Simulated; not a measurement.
**Single-point calculation of Hf$_{3}$Si$_{2}$**

Hf$_{3}$Si$_{2}$ (10 atoms in the cell), computed with DFT r2SCAN, scalar-relativistic, plane waves, PAW, no spin polarisation.

The structure derives from a Materials Project entry. Figures and captions count atoms from 1; the log counts them from 0 in places.

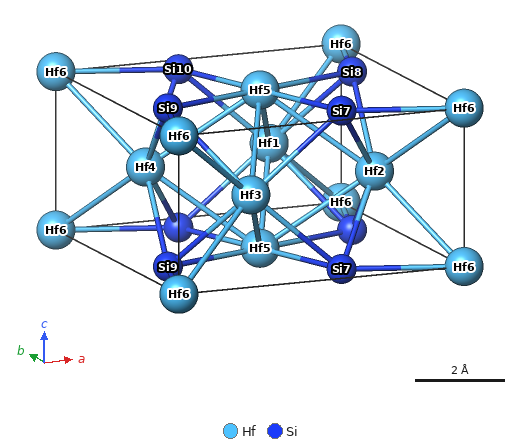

**Figure 1.** The structure (ball-and-stick view of the cell of the calculation, seen slightly off an axis; atoms are numbered from 1 in the order of the input). An atom can appear more than once, as a periodic image.

## The input
```yaml
crystal:
  lattice:
    - [6.998703105, 0.0, 0.0]
    - [0.0, 6.998703105, 0.0]
    - [0.0, 0.0, 3.6624422139]
  atoms:
    - { symbol: Hf, position: [0.6731363472, 0.8268636528, 0.5] }
    - { symbol: Hf, position: [0.8268636528, 0.3268636528, 0.5] }
    - { symbol: Hf, position: [0.3268636528, 0.1731363472, 0.5] }
    - { symbol: Hf, position: [0.1731363472, 0.6731363472, 0.5] }
    - { symbol: Hf, position: [0.5, 0.5, 0.0] }
    - { symbol: Hf, position: [0.0, 0.0, 0.0] }
    - { symbol: Si, position: [0.6237144842, 0.1237144842, 0.0] }
    - { symbol: Si, position: [0.8762855158, 0.6237144842, 0.0] }
    - { symbol: Si, position: [0.1237144842, 0.3762855158, 0.0] }
    - { symbol: Si, position: [0.3762855158, 0.8762855158, 0.0] }
basis:
  ecutwfc: 500
kpoints:
  mp_grid: { grid: [6, 6, 12] }
hamiltonian:
  xc: r2scan
scf:
  occupations: { method: gaussian, width: 0.15 }
output:
  forces: true
  stress: true
  eigenvalues: true
  write_density: true
  write_potential: true
  elf: true
  volumetric_format: npy
```

Machine: 2 threads of Arm Neoverse V2, 24 GiB of memory available, shared host.

Launch command:
```bash
dft run input.yaml --threads 2 --pin off --max-ram 5120MiB --backend cpu --events-out ev --progress --plain --runs-dir out
```

## What the program printed
```
Engine: dft, aarch64-unknown-linux-gnu
Pseudopotentials: kind: paw
Pseudopotential: Hf, paw, valence charge 26, recommended cutoff 500 eV (meta_gga), Hf.paw
Pseudopotential: Si, paw, valence charge 4, recommended cutoff 500 eV (meta_gga), Si.paw
Functional definition: r2SCAN
  parameter k0 = 0.174
  parameter k1 = 0.065
  parameter a1 = 4.9479
  exchange = r2scan_x(k0 = k0, k1 = k1, a1 = a1)
  correlation = r2scan_c
Crystal: 10 atoms, lattice volume = 179.393 Å³
Basis set: ecut = 500 eV, 4561 PW (Γ), exchange–correlation on 216×216×108 points (64 copies of the dense FFT grid, shifted against one another)
Bands: 104, of which v1, the nominal top of the filled ones, is band 86 counted from 1 (85 counted from 0)
Symmetry: 16 space group operations
Space group: P4/mbm (ITA 127), of the structure as read, at distance tolerance 5.6e-5 Å
k-points: 70 of 432
Non-local potential: Hf, projectors of the file, l = 0: 3, l = 1: 2, l = 2: 2, l = 3: 3
Non-local potential: Si, projectors of the file, l = 0: 2, l = 1: 2, l = 2: 2
PAW form: soft (Blöchl's): semilocal exchange-correlation on the pseudo side does not see the compensation charge
PAW frozen core: Hf, regenerated for the run's functional (the file was generated under x = pbe(κ = 0.804, μ = 0.2195149727645171), c = pbe(β = 0.06672455060314922))
PAW frozen core: Si, regenerated for the run's functional (the file was generated under x = pbe(κ = 0.804, μ = 0.2195149727645171), c = pbe(β = 0.06672455060314922))
PAW one-centre angular grid: Hf, 974 points (default); XC on 160 Gauss nodes
PAW one-centre angular grid: Si, 302 points (default); XC on 160 Gauss nodes
Initial density: superposition of atomic densities (neutral atoms: chi_scale 0, normalization atom), corrected by the library's trained network
Initial wavefunctions: pseudopotential atomic-orbital guess
Functional: x = r2scan, c = r2scan; τ floored in thin density (d = 2e-4 eV/Å³)
SCF iter   1: F=—  HF=-96963.020125 eV  |F-HF|=—  |Δ(HF+E_count)|=         —  Δρ=8.19e-3  dr2=1.06e-1  dr2_τ=1.74e-1  ethr=1.77e-3  ⟨swp⟩=5.0  Hψ=23940  notcnv=0  defer=13
preconditioner: auto → Kerker (q_TF=auto, 2.709 Å⁻¹)  [metal: Δε(μ)=0.006 eV  Ē_g=17.557 eV  σ=0.150 eV  W_gap=0.02  n_scr=70 (ndim 8)  ℏωp=35.1 eV  f_vac=0.000  D(μ)=6.41/eV (n_scr^D=50)]
SCF iter   2: F=—  HF=-96963.106056 eV  |F-HF|=—  |Δ(HF+E_count)|=   8.59e-2  Δρ=3.69e-3  dr2=2.81e-2  dr2_τ=5.45e-3  ethr=6.15e-5  ⟨swp⟩=2.0  Hψ=14785  notcnv=0  defer=473
SCF iter   3: F=—  HF=-96963.100838 eV  |F-HF|=—  |Δ(HF+E_count)|=   5.22e-3  Δρ=2.97e-3  dr2=1.62e-2  dr2_τ=5.99e-4  ethr=1.63e-5  ⟨swp⟩=2.0  Hψ=9463  notcnv=0  defer=473
SCF iter   4: F=—  HF=-96963.102498 eV  |F-HF|=—  |Δ(HF+E_count)|=   1.66e-3  Δρ=4.33e-4  dr2=3.95e-4  dr2_τ=7.24e-5  ethr=9.40e-6  ⟨swp⟩=2.0  Hψ=7938  notcnv=0  defer=473
SCF iter   5: F=—  HF=-96963.102523 eV  |F-HF|=—  |Δ(HF+E_count)|=   2.49e-5  Δρ=1.51e-4  dr2=6.25e-5  dr2_τ=6.08e-6  ethr=2.30e-7  ⟨swp⟩=2.0  Hψ=12118  notcnv=0  defer=473
SCF iter   6: F=—  HF=-96963.102830 eV  |F-HF|=—  |Δ(HF+E_count)|=   3.08e-4  Δρ=8.31e-5  dr2=1.48e-5  dr2_τ=1.54e-6  ethr=3.64e-8  ⟨swp⟩=2.0  Hψ=12289  notcnv=0  defer=473
SCF iter   7: F=—  HF=-96963.102814 eV  |F-HF|=—  |Δ(HF+E_count)|=   1.66e-5  Δρ=4.21e-5  dr2=2.40e-6  dr2_τ=2.31e-7  ethr=8.58e-9  ⟨swp⟩=2.0  Hψ=12579  notcnv=0  defer=473
SCF iter   8: F=—  HF=-96963.102815 eV  |F-HF|=—  |Δ(HF+E_count)|=   1.15e-6  Δρ=9.84e-6  dr2=2.13e-7  dr2_τ=1.18e-8  ethr=1.39e-9  ⟨swp⟩=2.0  Hψ=12558  notcnv=0  defer=473
SCF iter   9: F=-96963.102815 eV  HF=-96963.102815 eV  |F-HF|=7.65e-9  |Δ(HF+E_count)|=   1.06e-7  Δρ=3.64e-6  dr2=2.60e-8  dr2_τ=2.12e-9  ethr=5.81e-11  ⟨swp⟩=12.9  Hψ=51638  notcnv=0
SCF 1 converged in 9 iterations: F = -96963.102815 eV  dr2 = 2.60e-8
  greatest PAW one-centre occupation: 0.998 electrons in one spin orbital (limit 2), on the Hf atom at site 5 (counted from 0), in its partial waves of l = 3
SCF converged after 9 iterations
Free energy (F): -96963.102815 eV
Harris-Foulkes:  -96963.102815 eV  (|F-HF|=7.65e-9)
Internal energy: -96963.032353 eV  (E = F + TS)
E sigma→0 (E₀):  -96963.067584 eV
Entropy (-TS):   -0.070462 eV (-7.046 meV/atom)
Fermi energy:    17.876050 eV
--- Per-component energies (eV) ---
  E_band       = 63.128716
  E_kinetic    = 2715.434615
  E_local      = -33725.895979  (includes V_loc(G=0)·N_el)
  E_nonlocal   = -7393.770704
  E_hartree    = 15908.945994
  E_xc         = -1912.322169
  E_vxc        = -1968.110880  (∫ρ·V_xc dr)
  E_paw        = -43788.391715  (= ΣΔE_a)
  E_vpaw       = 8522.941583  (= ΣTr[D̂ρ^β])
  E_aug_tail   = 0.000010  (compensation charges beyond the density's cutoff)
  E_vtau       = 94.648348  (kinetic-family band-sum trace: ∫τ·v_τ [+ j·A + Jᵃ·Aᵃ] dr)
  E_ewald      = -28768.655804
  E_core_change = 1.623399  (= ΣΔE_core)
  E_smearing   = -0.070462  (= −TS)
  E_closure    = 0.000000  (closes the sum)
  Σ components = -96963.102815   (vs F -96963.102815, Δ=0.00e0)
--- Forces (eV/Å), atoms counted from 1 ---
  atom   1  Hf     0.00170421    -0.00170421     0.00000000
  atom   2  Hf    -0.00170421    -0.00170421     0.00000000
  atom   3  Hf    -0.00170421     0.00170421     0.00000000
  atom   4  Hf     0.00170421     0.00170421    -0.00000000
  atom   5  Hf     0.00000000     0.00000000    -0.00000000
  atom   6  Hf    -0.00000000    -0.00000000    -0.00000000
  atom   7  Si     0.00423584     0.00423584     0.00000000
  atom   8  Si    -0.00423584     0.00423584    -0.00000000
  atom   9  Si     0.00423584    -0.00423584     0.00000000
  atom  10  Si    -0.00423584    -0.00423584    -0.00000000
  max |Σ_I F_I| component: 1.39e-17 eV/Å
--- Stress (GPa, compression-positive) ---
        0.052793       0.000000       0.000000
        0.000000       0.052793       0.000000
        0.000000       0.000000      -0.087428
  P = ⅓ Tr σ = 0.0061 GPa (0.061 kbar)
--- Band table (eV; the first three rows and the last of 70) ---
  k-point 0: bands = ["-45.4184", "-45.4077", "-45.4068", "-45.4068", "-45.2002", "-45.1957", "-13.6475", "-13.6475", "-13.6246", "-13.5346", "-13.5061", "-13.4497", "-13.4497", "-13.4467", "-13.4458", "-13.4458", "-13.4303", "-13.3267", "-13.2583", "-13.2583", "-13.1243", "-13.0622", "-13.0622", "-13.0569", "6.0880", "6.1013", "6.1129", "6.1129", "6.1152", "6.1240", "6.1287", "6.1287", "6.1326", "6.1343", "6.1351", "6.1351", "6.1399", "6.1399", "6.1407", "6.1418", "6.1464", "6.1485", "6.1485", "6.1505", "6.1514", "6.1527", "6.1544", "6.1544", "6.1577", "6.1582", "6.1582", "6.1621", "6.3432", "6.3432", "6.3489", "6.3489", "6.3598", "6.3598", "6.3604", "6.3622", "6.3650", "6.3650", "6.3683", "6.3706", "6.3731", "6.3739", "6.3959", "8.2578", "10.0706", "10.0706", "12.4720", "13.4054", "13.4085", "13.8590", "13.8590", "15.0769", "15.4391", "15.4818", "16.6263", "16.6263", "16.7510", "17.3012", "17.3012", "17.4970", "17.6073", "17.6587", "19.0094", "19.1280", "19.5323", "19.5323", "19.7440", "20.4251", "20.5692", "20.5692", "21.0006", "21.2045", "21.2045", "21.9745", "21.9745", "22.0849", "22.1930", "22.3547", "22.3694", "22.3694"]
  k-point 1: bands = ["-45.4179", "-45.4075", "-45.4066", "-45.4066", "-45.2000", "-45.1958", "-13.6387", "-13.6387", "-13.6229", "-13.5423", "-13.5037", "-13.4853", "-13.4853", "-13.4552", "-13.4489", "-13.4304", "-13.4304", "-13.3259", "-13.2436", "-13.2436", "-13.1110", "-13.0709", "-13.0709", "-13.0673", "6.0901", "6.1025", "6.1139", "6.1139", "6.1142", "6.1233", "6.1277", "6.1277", "6.1335", "6.1339", "6.1359", "6.1359", "6.1395", "6.1395", "6.1416", "6.1433", "6.1462", "6.1488", "6.1488", "6.1496", "6.1517", "6.1518", "6.1537", "6.1537", "6.1577", "6.1584", "6.1584", "6.1622", "6.3437", "6.3437", "6.3488", "6.3488", "6.3602", "6.3605", "6.3605", "6.3621", "6.3654", "6.3654", "6.3681", "6.3699", "6.3716", "6.3732", "6.4887", "8.2672", "10.1369", "10.1369", "12.5500", "13.4100", "13.4256", "13.9061", "13.9061", "15.1294", "15.2691", "15.3794", "16.3772", "16.3772", "16.8280", "16.8871", "17.3634", "17.3634", "17.3881", "18.4537", "18.7139", "19.4240", "19.5389", "19.5389", "19.8652", "20.0722", "20.0722", "20.5983", "21.2045", "21.2045", "21.3919", "21.9063", "21.9880", "22.0926", "22.0926", "22.3867", "22.5190", "22.5190"]
  k-point 2: bands = ["-45.4165", "-45.4069", "-45.4060", "-45.4060", "-45.1995", "-45.1961", "-13.6183", "-13.6148", "-13.6148", "-13.5592", "-13.5388", "-13.5388", "-13.5015", "-13.4939", "-13.4784", "-13.4202", "-13.4202", "-13.3236", "-13.2132", "-13.2132", "-13.0964", "-13.0964", "-13.0953", "-13.0806", "6.0961", "6.1028", "6.1148", "6.1166", "6.1166", "6.1216", "6.1252", "6.1252", "6.1330", "6.1359", "6.1372", "6.1372", "6.1392", "6.1392", "6.1437", "6.1452", "6.1456", "6.1480", "6.1494", "6.1494", "6.1501", "6.1519", "6.1520", "6.1520", "6.1575", "6.1588", "6.1588", "6.1624", "6.3447", "6.3447", "6.3487", "6.3487", "6.3598", "6.3619", "6.3623", "6.3623", "6.3663", "6.3663", "6.3678", "6.3680", "6.3687", "6.3713", "6.7599", "8.2881", "10.3248", "10.3248", "12.7806", "13.4034", "13.4350", "14.0259", "14.0259", "14.6978", "15.1389", "15.2776", "15.9084", "15.9084", "16.5086", "17.0458", "17.2778", "17.3340", "17.3340", "18.1894", "19.1045", "19.3516", "19.3516", "19.5562", "19.5562", "20.0943", "20.3778", "20.8227", "20.8227", "21.0383", "21.3702", "21.4323", "22.2024", "22.3644", "22.3644", "22.4765", "22.8432", "23.2439"]
  k-point 69: bands = ["-45.4076", "-45.4076", "-45.4036", "-45.4036", "-45.1973", "-45.1973", "-13.7235", "-13.7235", "-13.5707", "-13.5707", "-13.5651", "-13.5651", "-13.5451", "-13.5451", "-13.3986", "-13.3986", "-13.3653", "-13.3653", "-13.2840", "-13.2840", "-13.1468", "-13.1468", "-13.0678", "-13.0678", "6.1018", "6.1018", "6.1149", "6.1149", "6.1248", "6.1248", "6.1284", "6.1284", "6.1314", "6.1314", "6.1358", "6.1358", "6.1404", "6.1404", "6.1428", "6.1428", "6.1495", "6.1495", "6.1495", "6.1495", "6.1518", "6.1518", "6.1522", "6.1522", "6.1624", "6.1624", "6.1662", "6.1662", "6.3423", "6.3423", "6.3499", "6.3499", "6.3577", "6.3577", "6.3593", "6.3593", "6.3671", "6.3671", "6.3691", "6.3691", "6.3706", "6.3706", "8.6687", "8.6687", "10.3955", "10.3955", "12.4409", "12.4409", "14.2661", "14.2661", "14.4338", "14.4338", "14.7208", "14.7208", "15.9516", "15.9516", "16.4344", "16.4344", "16.5693", "16.5693", "17.2033", "17.2033", "17.2289", "17.2289", "20.1600", "20.1600", "21.7902", "21.7902", "22.0560", "22.0560", "22.1270", "22.1270", "22.4111", "22.4111", "22.4174", "22.4174", "22.5996", "22.5996", "22.9296", "22.9296"]
```

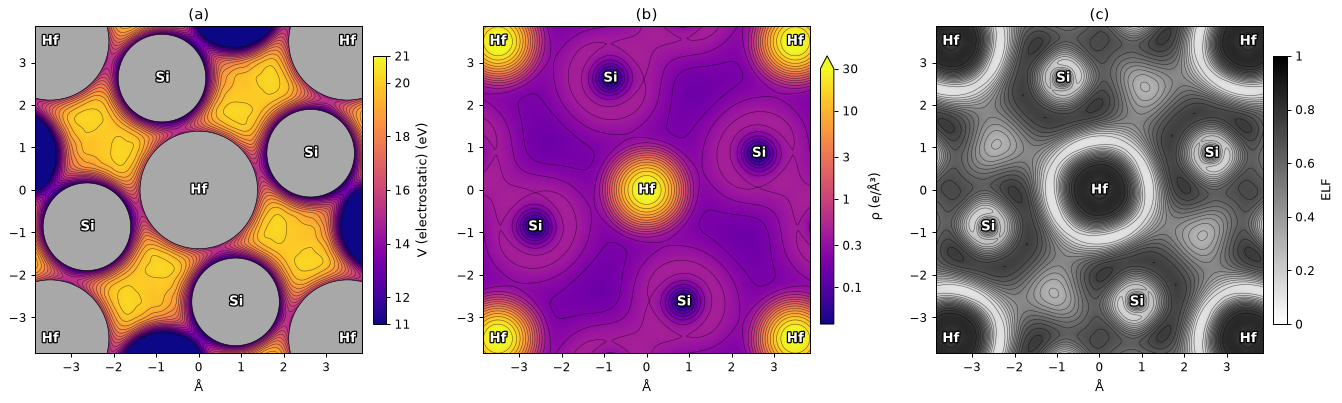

**Figure 2.** (a) electrostatic potential (local pseudopotential plus Hartree) felt by an electron; (b) valence electron density; (c) ELF on the (001) plane of the conventional cell. Grey discs, where drawn, cover atomic cores. Atoms in the plane: Hf and Si. Hf–Si (2.77 Å): the density is about 0.28 e/Å³ at the midpoint; the ELF is about 0.30 at the midpoint; a polar contact without a shared pair, in a metal. Away from the nuclei the density in this plane falls to 0.16 e/Å³ at its lowest. The strong features right at Hf lie inside the PAW spheres (semicore, d or f shells) and say nothing about bonding. Outside the cores the potential energy rises away from the atoms and is highest about 1.9 Å from the nearest atoms; outside the discs it spans about 9 eV, and its zero is arbitrary. The fields are those of the smooth PAW valence density.

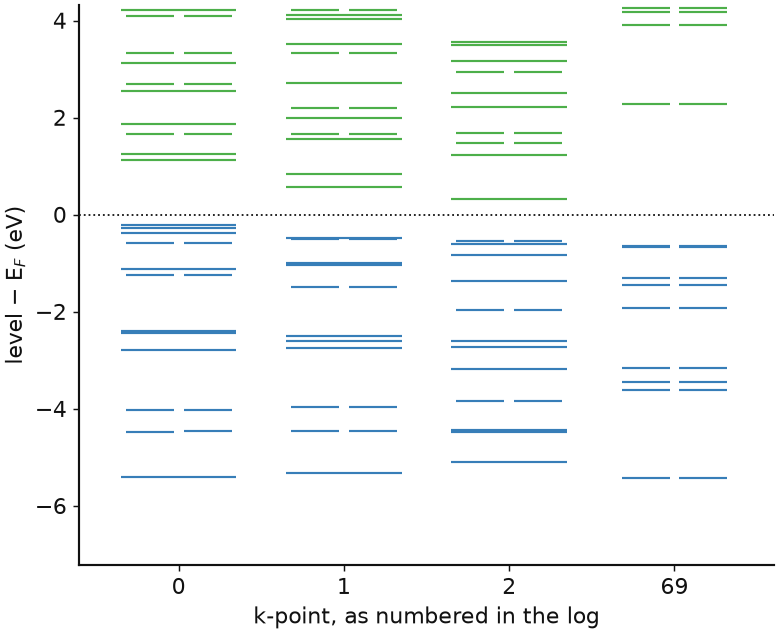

**Figure 3.** Kohn–Sham levels near the Fermi level (dotted) at the few k-points that the log prints; levels within 0.02 eV of each other stand side by side. The system is metallic on the full mesh.

## Results in brief

```json
{"quantity": "outcome", "value": "converged"}
{"quantity": "space group (tolerance 0.01 Å)", "value": "P4/mbm (127)"}
{"quantity": "electrons treated", "value": "172"}
{"quantity": "free energy", "value": "−96963.1028 eV"}
{"quantity": "Fermi energy", "value": "17.876 eV"}
{"quantity": "gap on the k-point mesh", "value": "none (metallic)"}
{"quantity": "pressure", "value": "0.01 GPa"}
{"quantity": "largest force (length of the vector)", "value": "0.006 eV/Å"}
{"quantity": "wall time", "value": "2.3 min (CPU time 4.6 min)"}
{"quantity": "peak memory", "value": "1.6 GiB"}
```

## Remarks

Spin–orbit coupling is left out, which matters for Hf.
